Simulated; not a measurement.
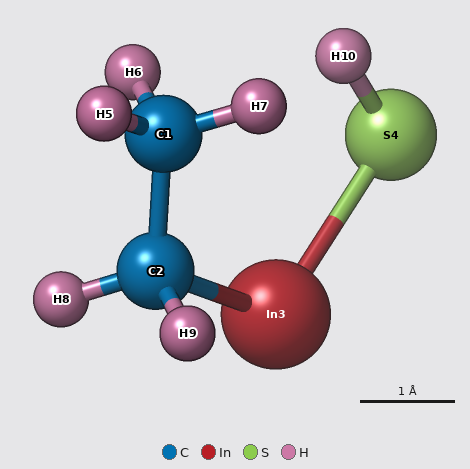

Figure 1. The starting structure (ball-and-stick view, seen at a tilt; atoms are numbered from 1 in the order of the input). Sticks mark near contacts. Bond lengths as drawn: C–C 1.51 Å, C–H 1.09 to 1.10 Å, C–In 2.23 Å, H–S 1.35 Å and In–S 2.45 Å.

# Run report: C$_{2}$H$_{6}$InS, molecular dynamics (part 1 of 2)

System: C$_{2}$H$_{6}$InS, multiplicity 2, SMILES C[CH2][In][SH].
Method: ROKS BLYP/def2-SVP.

The geometry comes from this level: PBE0-D4/def2-TZVP. Figures and captions count atoms from 1; the log counts them from 0 in places.

Log
```
Functional definition: BLYP
  name "BLYP"
  cite "Becke, Phys. Rev. A 38, 3098 (1988) doi:10.1103/PhysRevA.38.3098"
  cite "Lee, Yang & Parr, Phys. Rev. B 37, 785 (1988) doi:10.1103/PhysRevB.37.785"
  parameter beta = 0.0042
  parameter a = 0.04918
  parameter b = 0.132
  parameter c = 0.2533
  parameter d = 0.349
  exchange = b88_x(beta = beta)
  correlation = lyp_c(a = a, b = b, c = c, d = d)
1185 factors; their error is unknown
mean field evaluation 1: about -18159.4137 eV, gradient 6.9e1 eV
mean field evaluation 2: about -18060.5911 eV, gradient 1.6e2 eV
mean field evaluation 4: about -18171.5750 eV, gradient 2.2e1 eV
mean field evaluation 8: about -18173.4069 eV, gradient 1.9e-1 eV
mean field evaluation 16: about -18173.3595 eV, gradient 1.4e-3 eV
mean field evaluation 32: about -18159.2881 eV, gradient 6.0e1 eV
mean field -18173.35945231 eV, -667.8586415269 hartree, gradient 1.7e-5 eV, S^2 0.750000; 3 other end points of the search recorded, 0 dependent functions left out
the calculation of the forces begins
reference -18173.35977404 eV, -667.8586533504 hartree; 28, 27 occupied and 74, 75 virtual orbitals, 1185 factors
md step     0: t =     0.00 fs  T =   300.0 K  F+E_penalty+E_count = -18173.35945231 eV  E_kin = 0.310224 eV  conserved = -18173.04922831 eV  (104 SCF iters)
these checks for a lower state are left out or cut short: starts, cluster_reference, orbital_swaps, neighbouring_geometries, increment
1185 factors; their error is unknown
mean field evaluation 64: about -18173.1862 eV, gradient 1.3e-3 eV
mean field -18173.18621773 eV, -667.8522752734 hartree, gradient 1.5e-5 eV, S^2 0.750000; 0 other end points of the search recorded, 0 dependent functions left out
the calculation of the forces begins
reference -18173.18653855 eV, -667.8522870636 hartree; 28, 27 occupied and 74, 75 virtual orbitals, 1185 factors
md step     1: t =     2.00 fs  T =   181.0 K  F+E_penalty+E_count = -18173.18621773 eV  E_kin = 0.187188 eV  conserved = -18172.99902947 eV  (32 SCF iters)
[... from here on the SCF iterations and repeated set-up lines of each step are left out, up to the last step ...]
md step     2: t =     4.00 fs  T =   216.0 K  F+E_penalty+E_count = -18173.26364116 eV  E_kin = 0.223390 eV  conserved = -18173.04025111 eV  (33 SCF iters)
md step     3: t =     6.00 fs  T =   165.8 K  F+E_penalty+E_count = -18173.19393796 eV  E_kin = 0.171420 eV  conserved = -18173.02251760 eV  (33 SCF iters)
md step     4: t =     8.00 fs  T =   127.5 K  F+E_penalty+E_count = -18173.13891385 eV  E_kin = 0.131869 eV  conserved = -18173.00704505 eV  (32 SCF iters)
md step     5: t =    10.00 fs  T =   243.2 K  F+E_penalty+E_count = -18173.29344177 eV  E_kin = 0.251515 eV  conserved = -18173.04192632 eV  (32 SCF iters)
md step     6: t =    12.00 fs  T =   228.7 K  F+E_penalty+E_count = -18173.25631015 eV  E_kin = 0.236446 eV  conserved = -18173.01986437 eV  (32 SCF iters)
md step     7: t =    14.00 fs  T =   213.1 K  F+E_penalty+E_count = -18173.24659048 eV  E_kin = 0.220407 eV  conserved = -18173.02618367 eV  (33 SCF iters)
md step     8: t =    16.00 fs  T =   213.5 K  F+E_penalty+E_count = -18173.25262413 eV  E_kin = 0.220803 eV  conserved = -18173.03182156 eV  (33 SCF iters)
md step     9: t =    18.00 fs  T =   150.8 K  F+E_penalty+E_count = -18173.17014550 eV  E_kin = 0.155939 eV  conserved = -18173.01420658 eV  (33 SCF iters)
md step    10: t =    20.00 fs  T =   184.3 K  F+E_penalty+E_count = -18173.21939856 eV  E_kin = 0.190542 eV  conserved = -18173.02885630 eV  (32 SCF iters)
md step    11: t =    22.00 fs  T =   186.7 K  F+E_penalty+E_count = -18173.22024272 eV  E_kin = 0.193018 eV  conserved = -18173.02722434 eV  (33 SCF iters)
md step    12: t =    24.00 fs  T =   192.1 K  F+E_penalty+E_count = -18173.21655902 eV  E_kin = 0.198652 eV  conserved = -18173.01790686 eV  (33 SCF iters)
md step    13: t =    26.00 fs  T =   233.6 K  F+E_penalty+E_count = -18173.28119454 eV  E_kin = 0.241595 eV  conserved = -18173.03959921 eV  (33 SCF iters)
md step    14: t =    28.00 fs  T =   163.3 K  F+E_penalty+E_count = -18173.17999402 eV  E_kin = 0.168831 eV  conserved = -18173.01116267 eV  (33 SCF iters)
md step    15: t =    30.00 fs  T =   211.0 K  F+E_penalty+E_count = -18173.24328612 eV  E_kin = 0.218237 eV  conserved = -18173.02504936 eV  (33 SCF iters)
md step    16: t =    32.00 fs  T =   242.5 K  F+E_penalty+E_count = -18173.28995478 eV  E_kin = 0.250740 eV  conserved = -18173.03921466 eV  (33 SCF iters)
md step    17: t =    34.00 fs  T =   166.9 K  F+E_penalty+E_count = -18173.17777819 eV  E_kin = 0.172589 eV  conserved = -18173.00518926 eV  (33 SCF iters)
md step    18: t =    36.00 fs  T =   228.9 K  F+E_penalty+E_count = -18173.27491897 eV  E_kin = 0.236751 eV  conserved = -18173.03816817 eV  (33 SCF iters)
md step    19: t =    38.00 fs  T =   195.5 K  F+E_penalty+E_count = -18173.23019295 eV  E_kin = 0.202197 eV  conserved = -18173.02799611 eV  (33 SCF iters)
md step    20: t =    40.00 fs  T =   139.2 K  F+E_penalty+E_count = -18173.15020897 eV  E_kin = 0.143939 eV  conserved = -18173.00626962 eV  (34 SCF iters)
md step    21: t =    42.00 fs  T =   235.3 K  F+E_penalty+E_count = -18173.28280275 eV  E_kin = 0.243296 eV  conserved = -18173.03950709 eV  (34 SCF iters)
md step    22: t =    44.00 fs  T =   216.6 K  F+E_penalty+E_count = -18173.24830160 eV  E_kin = 0.223957 eV  conserved = -18173.02434413 eV  (34 SCF iters)
md step    23: t =    46.00 fs  T =   194.8 K  F+E_penalty+E_count = -18173.22007931 eV  E_kin = 0.201476 eV  conserved = -18173.01860380 eV  (34 SCF iters)
md step    24: t =    48.00 fs  T =   225.7 K  F+E_penalty+E_count = -18173.26725442 eV  E_kin = 0.233439 eV  conserved = -18173.03381559 eV  (33 SCF iters)
md step    25: t =    50.00 fs  T =   178.4 K  F+E_penalty+E_count = -18173.20472181 eV  E_kin = 0.184479 eV  conserved = -18173.02024246 eV  (34 SCF iters)
md step    26: t =    52.00 fs  T =   166.9 K  F+E_penalty+E_count = -18173.19201716 eV  E_kin = 0.172601 eV  conserved = -18173.01941650 eV  (33 SCF iters)
md step    27: t =    54.00 fs  T =   209.3 K  F+E_penalty+E_count = -18173.24906799 eV  E_kin = 0.216443 eV  conserved = -18173.03262500 eV  (33 SCF iters)
md step    28: t =    56.00 fs  T =   210.6 K  F+E_penalty+E_count = -18173.23912573 eV  E_kin = 0.217743 eV  conserved = -18173.02138322 eV  (33 SCF iters)
md step    29: t =    58.00 fs  T =   214.5 K  F+E_penalty+E_count = -18173.25276427 eV  E_kin = 0.221799 eV  conserved = -18173.03096548 eV  (33 SCF iters)
these checks for a lower state are left out or cut short: starts, cluster_reference, orbital_swaps, neighbouring_geometries, increment
1185 factors; their error is unknown
mean field -18173.21919153 eV, -667.8534870384 hartree, gradient 1.3e-5 eV, S^2 0.750000; 0 other end points of the search recorded, 0 dependent functions left out
the calculation of the forces begins
reference -18173.21952297 eV, -667.8534992187 hartree; 28, 27 occupied and 74, 75 virtual orbitals, 1185 factors
1185 factors; their error is unknown
mean field evaluation 288: about -18173.2192 eV, gradient 1.2e-4 eV
mean field evaluation 320: about -18148.4342 eV, gradient 4.1e1 eV
mean field -18173.21919153 eV, -667.8534870384 hartree, gradient 1.9e-5 eV, S^2 0.750000; 4 other end points of the search recorded, 0 dependent functions left out
the calculation of the forces begins
reference -18173.21952297 eV, -667.8534992187 hartree; 28, 27 occupied and 74, 75 virtual orbitals, 1185 factors
md step    30: t =    60.00 fs  T =   192.6 K  F+E_penalty+E_count = -18173.21919153 eV  E_kin = 0.199130 eV  conserved = -18173.02006187 eV  (92 SCF iters)
```

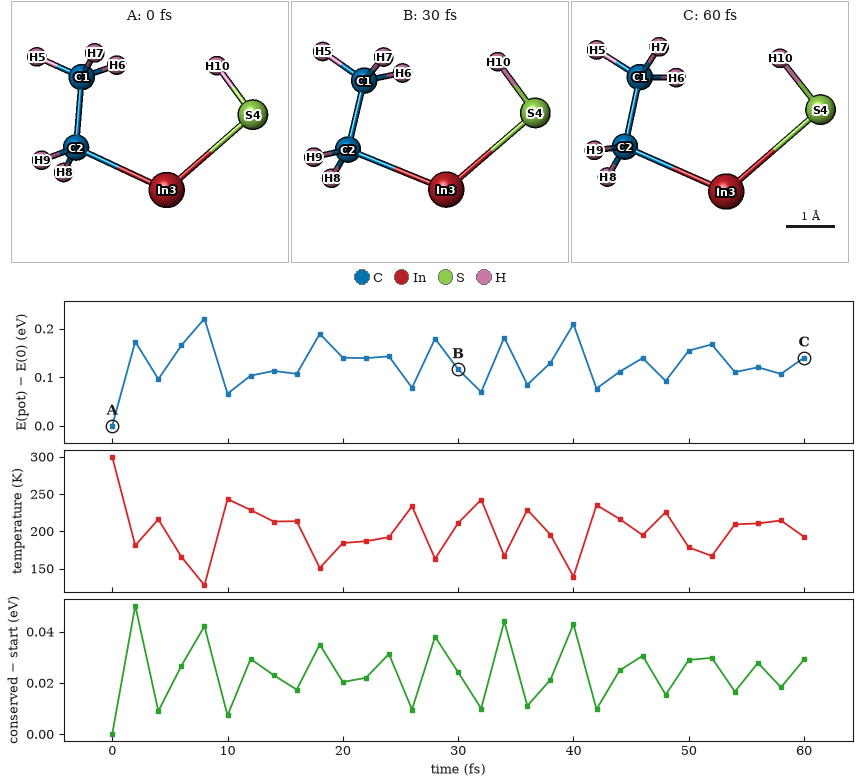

Figure 2. Frames of the molecular dynamics (ball-and-stick, seen at a tilt) above the curves, on which the letters mark them. The trajectory kept here has 31 frames over 60 fs. The temperature starts at 300 K, ranges from 128 to 300 K and averages 202 K over the second half. The potential energy ends 0.140 eV above its first value. The conserved quantity stays within 0.05 eV. After an unweighted best fit of the last frame on the first, the root-mean-square displacement is 0.31 Å, and H10 has moved furthest (0.69 Å).

```
Total energy: -18173.21952297 eV, -667.8534992187 hartree
Atom 0 at    -0.518742     0.824740     0.507174 Å, force     0.035972     0.195404    -0.324102 eV/Å
Atom 1 at    -0.581356    -0.661143     0.972840 Å, force     1.735088     1.134918     0.565662 eV/Å
Atom 2 at     0.549587    -1.888402    -0.776044 Å, force     0.303003     0.280273    -0.254203 eV/Å
Atom 3 at     1.991791    -0.428563    -2.499384 Å, force    -0.180825     0.515580     1.111664 eV/Å
Atom 4 at    -1.088025     1.539434     1.194156 Å, force     0.224998    -0.615560    -0.465522 eV/Å
Atom 5 at    -0.976744     0.886853    -0.535559 Å, force     0.363887     0.338857     0.836274 eV/Å
Atom 6 at     0.547127     1.270492     0.459251 Å, force    -1.108966    -0.728471    -0.008919 eV/Å
Atom 7 at    -1.557542    -1.126188     1.014447 Å, force    -0.773903    -0.183424    -0.030861 eV/Å
Atom 8 at    -0.009417    -0.838007     1.939182 Å, force    -0.422544    -0.056459    -0.737129 eV/Å
Atom 9 at     2.145813     0.668464    -1.605840 Å, force    -0.176709    -0.881119    -0.692865 eV/Å
Dipole moment:    -0.353921    -0.048051     0.532124 e Å
```

Trajectory as extended XYZ (Å, eV, eV/Å), 31 frames, from step=0 to step=30
```
10
Properties=species:S:1:pos:R:3:forces:R:3 step=0 time_fs=0.0 energy=-18173.35945 temperature=300.0
C    -0.3961    0.8074    0.5239   -0.0019  -0.1331  -0.0005
C    -0.5776   -0.6833    0.7199   -0.1029   0.2483   0.1364
In    0.5800   -1.8615   -0.7821   -0.0264  -0.8643   0.0142
S     1.8519   -0.5049   -2.3717    0.5749  -0.0510  -0.7338
H    -0.9698    1.3748    1.2665   -0.2934   0.3257   0.3809
H    -0.7364    1.1373   -0.4611   -0.1810   0.2143  -0.4832
H     0.6486    1.1117    0.6286    0.5175   0.2020   0.0657
H    -1.6150   -1.0035    0.6030   -0.5210  -0.2004  -0.0719
H    -0.2263   -1.0294    1.6940    0.1883  -0.2133   0.4850
H     1.4406    0.6515   -1.8212   -0.1539   0.4718   0.2071
10
Properties=species:S:1:pos:R:3:forces:R:3 step=1 time_fs=2.0 energy=-18173.18622 temperature=181.0
C    -0.3883    0.7922    0.5220   -0.8000  -0.6882  -0.5375
C    -0.5735   -0.6806    0.7249   -1.3756  -0.6370  -0.1003
In    0.5793   -1.8587   -0.7822   -0.0540  -0.9321   0.0545
S     1.8514   -0.5064   -2.3707    0.8750  -0.9359  -1.2103
H    -0.9867    1.3541    1.2056   -0.6553   0.8833   1.2290
H    -0.7425    1.1065   -0.4438   -0.3567   0.3172  -1.1921
H     0.6232    1.0998    0.5799    1.7071   0.5631   0.3435
H    -1.6466   -1.0453    0.6223    0.7294   0.3707  -0.0304
H    -0.2380   -1.0211    1.6963    0.3725  -0.3351   0.7781
H     1.4831    0.6146   -1.8053   -0.4424   1.3940   0.6655
10
Properties=species:S:1:pos:R:3:forces:R:3 step=2 time_fs=4.0 energy=-18173.26364 temperature=216.0
C    -0.3831    0.7749    0.5183   -0.7363   0.9922  -0.7921
C    -0.5739   -0.6800    0.7297   -1.2503  -1.4613   0.8152
In    0.5786   -1.8561   -0.7823   -0.0640  -0.9852   0.0745
S     1.8520   -0.5090   -2.3712    0.6323  -0.2044  -0.8661
H    -1.0287    1.3672    1.1917    0.2099   0.2801   0.5176
H    -0.7623    1.0878   -0.4721    0.0263   0.0118  -0.3403
H     0.6632    1.1095    0.5444    0.2571   0.1481   0.3807
H    -1.6503   -1.0728    0.6404    0.9604   0.5934  -0.0704
H    -0.2354   -1.0257    1.7283    0.1505  -0.0575  -0.0251
H     1.5087    0.6310   -1.7639   -0.1860   0.6828   0.3059
10
Properties=species:S:1:pos:R:3:forces:R:3 step=3 time_fs=6.0 energy=-18173.19394 temperature=165.8
C    -0.3803    0.7607    0.5121   -0.6006   2.4827  -0.9605
C    -0.5782   -0.6841    0.7370   -0.0665  -1.4965   1.5920
In    0.5779   -1.8538   -0.7824   -0.0617  -1.0174   0.0794
S     1.8533   -0.5119   -2.3728    0.2896   0.9970  -0.2053
H    -1.0627    1.3910    1.1977    1.0291  -0.3981  -0.2817
H    -0.7811    1.0696   -0.5135    0.4250  -0.2313   0.6212
H     0.7131    1.1248    0.5234   -1.2006  -0.3346   0.3693
H    -1.6173   -1.0777    0.6559    0.0659   0.3362  -0.1712
H    -0.2271   -1.0325    1.7594   -0.0458   0.1754  -0.6828
H     1.5271    0.6736   -1.7109    0.1657  -0.5135  -0.3603
10
Properties=species:S:1:pos:R:3:forces:R:3 step=4 time_fs=8.0 energy=-18173.13891 temperature=127.5
C    -0.3794    0.7545    0.5027   -0.6218   2.4363  -0.8226
C    -0.5827   -0.6930    0.7495    1.3228  -0.7138   1.4978
In    0.5772   -1.8519   -0.7824   -0.0682  -1.0370   0.0852
S     1.8550   -0.5135   -2.3746    0.1635   1.5361   0.1368
H    -1.0572    1.3996    1.1929    1.0763  -0.5132  -0.4426
H    -0.7836    1.0425   -0.5311    0.4585  -0.1857   0.7396
H     0.7169    1.1273    0.5166   -1.3161  -0.4235   0.3165
H    -1.5817   -1.0696    0.6647   -1.2860  -0.1822  -0.2707
H    -0.2205   -1.0326    1.7643   -0.0204   0.1328  -0.5445
H     1.5519    0.6966   -1.6716    0.2915  -1.0498  -0.6955
10
Properties=species:S:1:pos:R:3:forces:R:3 step=5 time_fs=10.0 energy=-18173.29344 temperature=243.2
C    -0.3805    0.7561    0.4908   -0.7940   0.9539  -0.3539
C    -0.5830   -0.7042    0.7668    0.7374  -0.1218   0.4037
In    0.5764   -1.8503   -0.7824   -0.0906  -1.0538   0.1008
S     1.8569   -0.5133   -2.3762    0.2288   1.3281   0.0504
H    -1.0106    1.3885    1.1711    0.3472  -0.0140   0.0635
H    -0.7685    1.0083   -0.5204    0.1064   0.0993  -0.0517
H     0.6704    1.1137    0.5218   -0.0567  -0.0831   0.2271
H    -1.5954   -1.0686    0.6632   -0.8974  -0.1245  -0.1589
H    -0.2148   -1.0276    1.7484    0.2012  -0.1510   0.3140
H     1.5878    0.6793   -1.6589    0.2177  -0.8331  -0.5950
10
Properties=species:S:1:pos:R:3:forces:R:3 step=6 time_fs=12.0 energy=-18173.25631 temperature=228.7
C    -0.3841    0.7608    0.4777   -0.9354  -1.0290   0.0557
C    -0.5810   -0.7157    0.7854   -0.8427   0.1187  -0.6810
In    0.5756   -1.8491   -0.7824   -0.1158  -1.0612   0.1157
S     1.8590   -0.5115   -2.3777    0.4287   0.3755  -0.5023
H    -0.9507    1.3769    1.1518   -0.7268   0.7904   0.8871
H    -0.7494    0.9779   -0.5116   -0.3305   0.4019  -1.0408
H     0.6217    1.0968    0.5358    1.6598   0.3756   0.1273
H    -1.6434   -1.0723    0.6557    0.5679   0.2386   0.1469
H    -0.2013   -1.0283    1.7444    0.2933  -0.3351   0.9112
H     1.6321    0.6302   -1.6690    0.0015   0.1246  -0.0199
10
Properties=species:S:1:pos:R:3:forces:R:3 step=7 time_fs=14.0 energy=-18173.24659 temperature=213.1
C    -0.3908    0.7622    0.4648   -0.1663  -0.9701   0.3982
C    -0.5816   -0.7269    0.8018   -1.0872   0.2371  -0.4147
In    0.5748   -1.8483   -0.7824   -0.1269  -1.0525   0.1147
S     1.8617   -0.5093   -2.3799    0.6040  -0.7813  -1.2066
H    -0.9185    1.3956    1.1664   -0.7750   0.6044   0.5526
H    -0.7429    0.9629   -0.5427   -0.2399   0.3960  -0.6209
H     0.6366    1.0943    0.5546    0.9534   0.1033  -0.1053
H    -1.6697   -1.0669    0.6537    1.1333   0.2618   0.3563
H    -0.1765   -1.0419    1.7754   -0.1002  -0.0686   0.2105
H     1.6764    0.5858   -1.6799   -0.1953   1.2699   0.7152
10
Properties=species:S:1:pos:R:3:forces:R:3 step=8 time_fs=16.0 energy=-18173.25262 temperature=213.5
C    -0.3980    0.7604    0.4531    0.6160   0.2647   0.8274
C    -0.5857   -0.7373    0.8168   -0.1348   0.6006   0.1961
In    0.5739   -1.8478   -0.7823   -0.1270  -1.0210   0.1057
S     1.8651   -0.5080   -2.3835    0.5168  -0.5754  -1.0448
H    -0.9161    1.4374    1.2022   -0.1095  -0.3274  -0.6090
H    -0.7456    0.9631   -0.5976    0.1254   0.1876   0.6148
H     0.6879    1.0958    0.5695   -0.7409  -0.3603  -0.3811
H    -1.6526   -1.0514    0.6654    0.4820  -0.0645   0.3426
H    -0.1557   -1.0582    1.8145   -0.4974   0.2614  -0.6384
H     1.7132    0.5900   -1.6634   -0.1306   1.0343   0.5867
10
Properties=species:S:1:pos:R:3:forces:R:3 step=9 time_fs=18.0 energy=-18173.17015 temperature=150.8
C    -0.4032    0.7595    0.4441    0.8624   0.6664   1.0945
C    -0.5903   -0.7458    0.8325    1.1799   1.2793   0.1939
In    0.5730   -1.8476   -0.7821   -0.1328  -0.9680   0.1033
S     1.8691   -0.5074   -2.3884    0.3339   0.6075  -0.2112
H    -0.9178    1.4667    1.2146    0.1964  -0.7809  -1.1238
H    -0.7435    0.9704   -0.6289    0.2484   0.0232   1.1516
H     0.7109    1.0835    0.5697   -1.3153  -0.4321  -0.4685
H    -1.6170   -1.0385    0.6902   -0.9211  -0.5374   0.1469
H    -0.1538   -1.0644    1.8291   -0.4788   0.3305  -0.6758
H     1.7451    0.6339   -1.6245    0.0270  -0.1885  -0.2108
10
Properties=species:S:1:pos:R:3:forces:R:3 step=10 time_fs=20.0 energy=-18173.21940 temperature=184.3
C    -0.4056    0.7608    0.4387    0.5707   0.0121   1.2271
C    -0.5911   -0.7502    0.8488    0.7677   1.6385  -0.7768
In    0.5721   -1.8478   -0.7819   -0.1492  -0.9093   0.1139
S     1.8735   -0.5060   -2.3935    0.2523   1.3235   0.3389
H    -0.9121    1.4660    1.1841    0.0099  -0.5248  -0.7410
H    -0.7319    0.9787   -0.6162    0.0464  -0.0252   0.6358
H     0.6835    1.0546    0.5520   -0.5699  -0.1415  -0.3299
H    -1.6167   -1.0460    0.7206   -0.9903  -0.5440   0.0729
H    -0.1703   -1.0579    1.8178   -0.0158   0.1135   0.1801
H     1.7779    0.6705   -1.5936    0.0782  -0.9429  -0.7209
```

Run time: the run behind this (10 atoms in its input) took 49 s of wall time on 4 threads of Arm Neoverse V2. The command was `dft run in.yaml --threads 4 --pin off --events-out ev --progress --plain --max-ram 10444MiB`. The host was shared with other jobs. The program was a development build.
